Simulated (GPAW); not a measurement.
# InNi2SbO6: which magnetic order is lowest

A self-consistent run ends on one state, which hangs on the start. Several orders of InNi2SbO6 are started in GPAW and their energies compared.

Main program and level: GPAW 26.7.0; PBE with U = 6 eV on Ni d; plane waves with GPAW's PAW setups, scalar-relativistic.

Experimental background.

For Ni2InSbO6, corundum-related ordered chiral polar structure (bulk crystal), “Field-induced magnetic structures in the chiral polar antiferromagnet Ni2InSbO6” (2023, arxiv:2307.09082) quotes earlier work: moment (ordered Ni2+ moment in the helical phase) 1.89 μB [Literature value from earlier neutron diffraction; long-wavelength helical order …].

### Step 1. Starting point

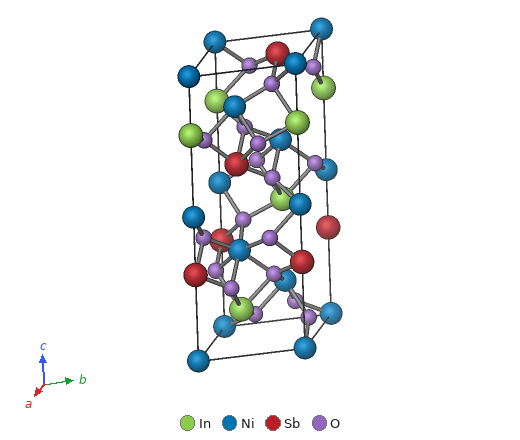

The cell as given, from a free direction (indium green, nickel blue, antimony red, oxygen purple). This picture shows the conventional cell, with its axes. Bonds to atoms that aren't drawn are left out. Some periodic images of atoms are drawn too.

The cell comes from a database of computed structures and need not be the stable phase.

### Step 2. Run 1 (ferro ++)

Parallel moments need no larger cell; this start tests for a ferromagnetic state only. A Hubbard U of customary size acts on the open shell; it was not fitted to this crystal.

order1.py

```python
import json
import numpy as np
from ase import Atoms
from ase.parallel import paropen, parprint
from gpaw import GPAW

atoms = Atoms(['In', 'Ni', 'Ni', 'Sb', 'O', 'O', 'O', 'O', 'O', 'O'],
    cell=[[2.64315404, 1.52602569, 4.74666777],
         [-2.64315404, 1.52602569, 4.74666777],
         [0.0, -3.05205139, 4.74666777]],
    scaled_positions=[[0.205683, 0.205683, 0.205683],
         [0.998368, 0.998368, 0.998368],
         [0.49317433, 0.49317433, 0.49317433],
         [0.695951, 0.695951, 0.695951],
         [0.786458, 0.083862, 0.412867],
         [0.083862, 0.412867, 0.786458],
         [0.412867, 0.786458, 0.083862],
         [0.30214, 0.88285, 0.615045],
         [0.88285, 0.615045, 0.30214],
         [0.615045, 0.30214, 0.88285]],
    pbc=True,
    magmoms=[0.0, 2.0, 2.0, 0.0, 0.0, 0.0, 0.0, 0.0, 0.0, 0.0])
atoms.calc = GPAW(mode={'name': 'pw', 'ecut': 700},
    xc='PBE',
    kpts={'size': (6, 6, 6), 'gamma': True},
    occupations={'name': 'fermi-dirac', 'width': 0.1},
    convergence={'density': 1e-05, 'energy': 1e-05},
    maxiter=200,
    setups={'Ni': ':d,6.0'},
    symmetry={'tolerance': 1e-4},
    txt='order1.txt')
e = atoms.get_potential_energy(force_consistent=True)
res = {'free_energy': e, 'energy_sigma0': atoms.get_potential_energy(), 'fermi_energy': atoms.calc.get_fermi_level()}
res['moments'] = atoms.get_magnetic_moments().tolist()
res['total'] = atoms.get_magnetic_moment()
parprint('site moments (muB):', np.round(res['moments'], 3))
parprint(f"total moment: {res['total']:.3f} muB")
parprint(f'free energy: {e:.6f} eV')
atoms.calc.write('order1.gpw')
n = atoms.calc.get_pseudo_density()
up, down = (atoms.calc.get_pseudo_density(spin=i) for i in (0, 1))
np.savez('grids.npz', density=n, spin=up - down)
with paropen('results.json', 'w') as f:
    json.dump(res, f)
```

Command:

```
$ OMP_NUM_THREADS=1 mpirun -n 4 gpaw python order1.py > order1.log
```

The next run changes these lines of the input before it:

```diff
@@ -21,3 +21,3 @@
     pbc=True,
-    magmoms=[0.0, 2.0, 2.0, 0.0, 0.0, 0.0, 0.0, 0.0, 0.0, 0.0])
+    magmoms=[0.0, 2.0, -2.0, 0.0, 0.0, 0.0, 0.0, 0.0, 0.0, 0.0])
 atoms.calc = GPAW(mode={'name': 'pw', 'ecut': 700},
@@ -30,3 +30,3 @@
     symmetry={'tolerance': 1e-4},
-    txt='order1.txt')
+    txt='order2.txt')
 e = atoms.get_potential_energy(force_consistent=True)
@@ -38,3 +38,3 @@
 parprint(f'free energy: {e:.6f} eV')
-atoms.calc.write('order1.gpw')
+atoms.calc.write('order2.gpw')
 n = atoms.calc.get_pseudo_density()
```

The next run changes these lines of the input before it:

```diff
@@ -20,4 +20,3 @@
          [0.615045, 0.30214, 0.88285]],
-    pbc=True,
-    magmoms=[0.0, 2.0, -2.0, 0.0, 0.0, 0.0, 0.0, 0.0, 0.0, 0.0])
+    pbc=True)
 atoms.calc = GPAW(mode={'name': 'pw', 'ecut': 700},
@@ -30,14 +29,7 @@
     symmetry={'tolerance': 1e-4},
-    txt='order2.txt')
+    txt='nospin.txt')
 e = atoms.get_potential_energy(force_consistent=True)
 res = {'free_energy': e, 'energy_sigma0': atoms.get_potential_energy(), 'fermi_energy': atoms.calc.get_fermi_level()}
-res['moments'] = atoms.get_magnetic_moments().tolist()
-res['total'] = atoms.get_magnetic_moment()
-parprint('site moments (muB):', np.round(res['moments'], 3))
-parprint(f"total moment: {res['total']:.3f} muB")
 parprint(f'free energy: {e:.6f} eV')
-atoms.calc.write('order2.gpw')
-n = atoms.calc.get_pseudo_density()
-up, down = (atoms.calc.get_pseudo_density(spin=i) for i in (0, 1))
-np.savez('grids.npz', density=n, spin=up - down)
+atoms.calc.write('nospin.gpw')
 with paropen('results.json', 'w') as f:
```

What does the calculation give for the largest site moment?

Opposed moments of equal size cancel, so the cell has no net moment. Symmetry leaves 6 kinds of site among the 10 atoms, and equivalent atoms carry values of equal size. The lowest state found is antiferromagnetic, reached from the start antiferro +-, with moments up to 1.79 μB.

```
lowest state found                      : antiferromagnetic (started as antiferro +-)
largest site moment                     : 1.79 μB
next state                              : ferromagnetic, 15.6 meV a seeded atom higher
run without spin seeds, over the lowest : 2820 meV a seeded atom
```

The next state costs 16 meV a seeded atom. Under a U a spinless open shell is left with part-filled orbitals, which the U penalises, so its energy is no clean measure of what the moments gain. This is the lowest of 3 finished starts, no proof of the ground state. Computed site moments are spin alone, inside the augmentation sphere; measured ones also hold the orbital part and what lies outside the sphere, and fluctuations can lower them.

Computed beside measured:

| quantity | measured | PBE with U = 6 eV on Ni d |
| --- | --- | --- |
| moment (Ni) (μB) | 1.89 | 1.79 (-5.4 %) |

Measured values from arxiv:2307.09082 (2023).

**Verdict.** The moment is off by -5.4 %. No cell relaxation is part of this session.

Wall times in the study that this comes from, which may hold more runs than are used here (GPAW, whole script, PBE+U, InNi2SbO6, 10 atoms, k-mesh 6×6×6, cutoff 700 eV): 3 runs, 4.8 to 10 min each, on 4 MPI ranks of Arm Neoverse N1, shared host.

[Logs and program files are shortened in this print: banners, set-up blocks, solver, clock and traceback lines can be left out without a mark of their own.]

[Logs are printed without paths, hosts, clocks, repeated set-up lines and the standing remarks that a program may print on its own settings, such as how far it seeks lower states.]

[Hosts, paths, dates, database ids (printed as entryN), source tags and the programs' standing remarks are cut or masked in the printed files.]

[Where a cell is said to come from a database of computed structures, the database is the Materials Project.]
